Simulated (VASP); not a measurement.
# Si: dielectric tensor by level

Aim: the electronic dielectric tensor of Si by several methods and functionals. The cell has space group Fd-3m, a computed entry that need not be the common form of this compound. The start is a computed cell from the Materials Project.

Main program and level: VASP 6.6.1; PBE; plane waves and PAW (Si), in the first sound run; inputs show where later runs differ.

## Step 1: The starting structure

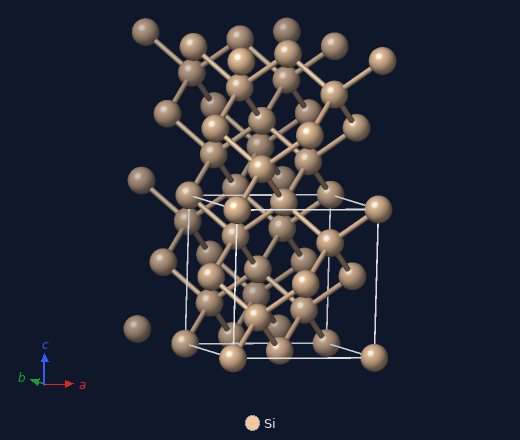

The starting structure, seen slightly off an axis (silicon light orange). 1×2×2 cells are drawn. This picture shows the conventional cell, with its axes. Bonds to atoms that aren't drawn are left out. Some periodic images of atoms are drawn too.

## Step 2: Ground state

A ground-state run shows first whether the cell has a gap, which the response steps need; its size sets how fine their mesh has to be.

Contents of INCAR:

```
SYSTEM = Si
PREC = Accurate
ENCUT = 400
EDIFF = 1E-07
NELM = 100
ISMEAR = 0
SIGMA = 0.01
LREAL = .FALSE.
ALGO = Normal
GGA = PE
NBANDS = 10
LORBIT = 11
LWAVE = .FALSE.
LCHARG = .FALSE.
KPAR = 2
```

Contents of POSCAR:

```
Si
1.0
    0.0000000000      2.7218511865      2.7218511865
    2.7218511865      0.0000000000      2.7218511865
    2.7218511865      2.7218511865      0.0000000000
Si
2
Direct
    0.5000000000      0.5000000000      0.5000000000
    0.7500000000      0.7500000000      0.7500000000
```

Contents of KPOINTS:

```
Automatic mesh
0
Gamma
10 10 10
0 0 0
```

PAW data sets: Si (PBE family, release 64).

Started as:

```
$ mpirun -np 2 vasp_std
```

The log of the run:

```text
[banner, memory and clock lines left out]
running    2 mpi-ranks, on    1 nodes
 distrk:  each k-point on    1 cores,    2 groups
 distr:  one band on    1 cores,    1 groups

 POSCAR found type information on POSCAR Si
 POSCAR found :  1 types and       2 ions
 LDA part: xc-table for (Slater+PW92), standard interpolation
 POSCAR, INCAR and KPOINTS ok, starting setup
 FFT: planning ... GRIDC
 FFT: planning ... GRID_SOFT
 FFT: planning ... GRID
 WAVECAR not read
 entering main loop
       N       E                     dE             d eps       ncg     rms          rms(c)
DAV:   1     0.497796141746E+01    0.49780E+01   -0.28385E+03   940   0.520E+02
DAV:   2    -0.106373286827E+02   -0.15615E+02   -0.15013E+02  1376   0.795E+01
DAV:   3    -0.110201230600E+02   -0.38279E+00   -0.38215E+00  1148   0.115E+01
DAV:   4    -0.110227736860E+02   -0.26506E-02   -0.26502E-02  1192   0.120E+00
DAV:   5    -0.110227973259E+02   -0.23640E-04   -0.23640E-04  1172   0.992E-02    0.483E+00
DAV:   6    -0.109011489615E+02    0.12165E+00   -0.73342E-02  1040   0.118E+00    0.295E+00
DAV:   7    -0.108453988019E+02    0.55750E-01   -0.14011E-01  1068   0.175E+00    0.181E-01
DAV:   8    -0.108465828247E+02   -0.11840E-02   -0.50116E-03  1056   0.416E-01    0.807E-02
DAV:   9    -0.108467767451E+02   -0.19392E-03   -0.18594E-04  1178   0.887E-02    0.575E-02
DAV:  10    -0.108468019943E+02   -0.25249E-04   -0.24529E-05  1084   0.300E-02    0.583E-03
DAV:  11    -0.108468024286E+02   -0.43426E-06   -0.14727E-06  1190   0.692E-03    0.295E-03
DAV:  12    -0.108468026695E+02   -0.24093E-06   -0.45151E-07  1014   0.439E-03    0.929E-04
DAV:  13    -0.108468026789E+02   -0.93762E-08   -0.26743E-09   556   0.374E-04
   1 F= -.10846803E+02 E0= -.10846803E+02  d E =-.118159E-16
```

It took 5.8 s on 2 MPI ranks of Intel Xeon 6975P-C (Granite Rapids), shared host; peak memory 0.27 GiB.

Lines that name or quote the potential files are left out of all logs, and their timing lines are given in words.

Parts of OUTCAR (step 2):

```text
ion  position               nearest neighbor table
   1  0.500  0.500  0.500-   2 2.36   2 2.36   2 2.36   2 2.36
   2  0.750  0.750  0.750-   1 2.36   1 2.36   1 2.36   1 2.36

  LATTYP: Found a face centered cubic cell.
 ALAT       =     5.4437023730

 Subroutine GETGRP returns: Found 48 space group operations
 (whereof 24 operations were pure point group operations)

The static configuration has the point symmetry T_d .
 The point group associated with its full space group is O_h .

 Found     47 irreducible k-points:

   k-points           NKPTS =     47   k-points in BZ     NKDIM =     47   number of bands    NBANDS=     10

   dimension x,y,z NGX =    28 NGY =   28 NGZ =   28
   dimension x,y,z NGXF=    56 NGYF=   56 NGZF=   56

   ENCUT  =  400.0 eV  29.40 Ry    5.42 a.u.   6.28  6.28  6.28*2*pi/ulx,y,z

   NELECT =       8.0000    total number of electrons

 k-points in reciprocal lattice and weights: Automatic mesh
   0.00000000  0.00000000  0.00000000       0.001
   0.10000000  0.00000000  0.00000000       0.008
   0.20000000  0.00000000  0.00000000       0.008
   0.30000000  0.00000000  0.00000000       0.008
   0.40000000  0.00000000  0.00000000       0.008
   0.50000000  0.00000000  0.00000000       0.004
   0.10000000  0.10000000  0.00000000       0.006
   0.20000000  0.10000000  0.00000000       0.024
   0.30000000  0.10000000  0.00000000       0.024
[...]
-0.30000000  0.40000000  0.20000000       0.024
  -0.30000000  0.50000000  0.20000000       0.012

 average (electrostatic) potential at core
       1 -83.3282       2 -83.3282

 E-fermi :   5.8067

 k-point     1 :       0.0000    0.0000    0.0000
  band No.  band energies     occupation
      1      -6.1545      2.00000
      2       5.7538      2.00000
      3       5.7538      2.00000
      4       5.7538      2.00000
      5       8.3167      0.00000
      6       8.3167      0.00000
      7       8.3167      0.00000
      8       9.0448      0.00000
      9      13.4723      0.00000
    ...

 k-point     2 :       0.1000    0.0000    0.0000
  band No.  band energies     occupation
      1      -6.0244      2.00000
      2       4.6107      2.00000
      3       5.5571      2.00000
      4       5.5571      2.00000
      5       8.3132      0.00000
      6       8.6066      0.00000
      7       8.6066      0.00000
      8       9.9820      0.00000
      9      13.1183      0.00000
    ...

 k-point     3 :       0.2000    0.0000    0.0000
  band No.  band energies     occupation
      1      -5.6403      2.00000
      2       2.7563      2.00000
      3       5.1791      2.00000
      4       5.1791      2.00000
      5       7.9534      0.00000
      6       9.1124      0.00000
      7       9.1124      0.00000
      8      11.7491      0.00000
      9      12.8051      0.00000
    ...

  Total        0.3141366      0.3141366      0.3141366     -0.0000000      0.0000000      0.0000000
  in kB       12.4797527     12.4797527     12.4797527     -0.0000000      0.0000000      0.0000000
  external PRESSURE =      12.4797527 kB  Pullay stress =       0.0000000 kB

  energy-cutoff  :      400.00
  volume of cell :       40.33
      direct lattice vectors                 reciprocal lattice vectors
     0.000000000  2.721851186  2.721851186    -0.183698507  0.183698507  0.183698507
     2.721851186  0.000000000  2.721851186     0.183698507 -0.183698507  0.183698507
     2.721851186  2.721851186  0.000000000     0.183698507  0.183698507 -0.183698507

 POSITION                                       TOTAL-FORCE (eV/Angst)
 -----------------------------------------------------------------------------------
      2.72185      2.72185      2.72185         0.000000     -0.000000      0.000000
      4.08278      4.08278      4.08278        -0.000000      0.000000     -0.000000
 -----------------------------------------------------------------------------------
    total drift:                                0.000000      0.000000     -0.000000

  FREE ENERGIE OF THE ION-ELECTRON SYSTEM (eV)
  ---------------------------------------------------
  free  energy   TOTEN  =       -10.8468026789 eV

  energy  without entropy=      -10.8468026789  energy(sigma->0) =      -10.84680268

 total charge
# of ion       s       p       d       tot
------------------------------------------
    1        0.751   0.937   0.000   1.688
    2        0.751   0.937   0.000   1.688
--------------------------------------------------
tot          1.502   1.875   0.000   3.377

[... 3 further parts left out ...]
```

The gap is read on the k-mesh alone, so it is an upper bound where the band edges lie off the mesh.

Numbers from this step:

* free energy (TOTEN): -10.85 eV
* Fermi energy: 5.807 eV
* pressure: 1.248 GPa
* gap on the k-mesh: 0.5946 eV
* least direct gap on the k-mesh: 2.563 eV

The cell has a gap of 0.595 eV on this mesh.

[end of part 1 of 6]

[Lines on the potential files, build, host, timing and source positions are cut from VASP's logs without a mark.]

[Logs are printed without paths, hosts, clocks, repeated set-up lines and the standing remarks that a program may print on its own settings, such as how far it seeks lower states.]

[Hosts, paths, dates, database ids (printed as entryN), source tags and the programs' standing remarks are cut or masked in the printed files.]
